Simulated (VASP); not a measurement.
# Electronic density of states of Ga

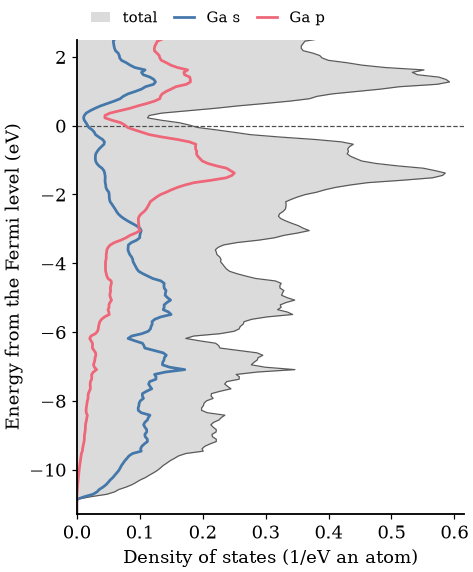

Gallium (Ga) (space group Cmce, No. 64), a = 4.583 Å, b = 7.587 Å and c = 4.551 Å. Computed with rev-vdW-DF2 in VASP (9 × 9 × 7 k-points). The cell was relaxed with rev-vdW-DF2. Zero is the Fermi level.

The density of states at the Fermi level is 0.18 per eV and atom. By $\gamma = \pi^2 k_B^2 N(E_F)/3$ this means an electronic heat capacity of 0.43 mJ/(mol K²) times the temperature, before electron–phonon coupling raises it. From about −10.8 eV up to zero the filled states follow one another without a break and hold 3 electrons an atom. The uppermost eV alone is mainly Ga p (about 45 %). The run's other 10 electrons an atom lie deeper. Shares are parts of the total, and like the curves by orbital they count only what lies inside spheres round the atoms.

The run (VASP, SCF and DOS, rev-vdW-DF2, Ga, 4 atoms, k-mesh 9×9×7, cutoff 400 eV) took 60 s on 4 MPI ranks of AMD EPYC 7R43 (Zen 3), shared host.
